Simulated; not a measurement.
# GaN: how the gap follows the volume

GaN in the cubic space group Fm3̄m; a = 4.184 Å. The volume was set and the cell shape and atoms relaxed; bands by Quantum ESPRESSO with LDA. The gap is that between the band edges, searched over the whole zone.

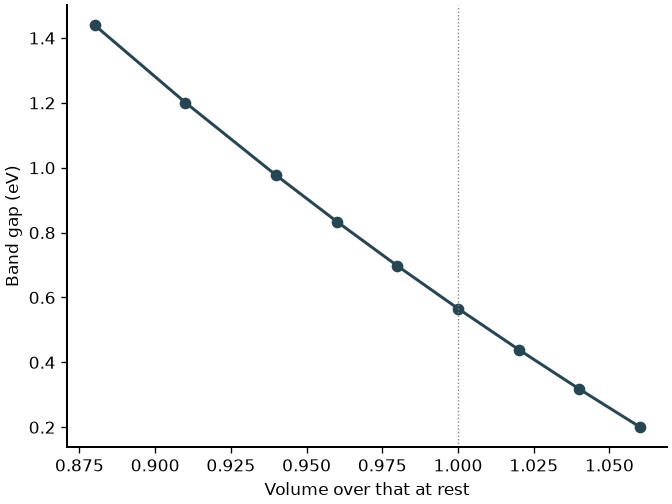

Around the cell at rest the gap narrows as the crystal expands: dE_g/d(ln V) is −6.4 eV, or 26 meV/GPa. The gap itself is probably too small, as LDA gaps mostly are. GaN normally takes another structure (P6₃mc).

Unless a measurement is named, the values are calculated.

Wall times in the study that this comes from, which may hold more runs than are used here (Quantum ESPRESSO's pw.x, LDA, GaN, 2 atoms, cutoff 45 Ry), all on 4 MPI ranks of Arm Neoverse V2, shared host:

| run | k-mesh | dense mesh | runs | wall time |
| --- | --- | --- | --- | --- |
| SCF | 8×8×8 | – | 1 | 2.1 s |
| cell relaxation | 12×12×12 | – | 1 | 15 s |
| SCF | 12×12×12 | – | 10 | 3.3 to 3.9 s each |
| states at fixed density | 16×16×16 | 16×16×16 | 9 | 4.9 to 5.4 s each |
| bands at fixed density | – | – | 30 | 1.4 to 3.9 s each |

Each time is that of one step. Some steps read the files of earlier runs, which need not all be listed here.

[This study's Quantum ESPRESSO runs used version 7.5.]
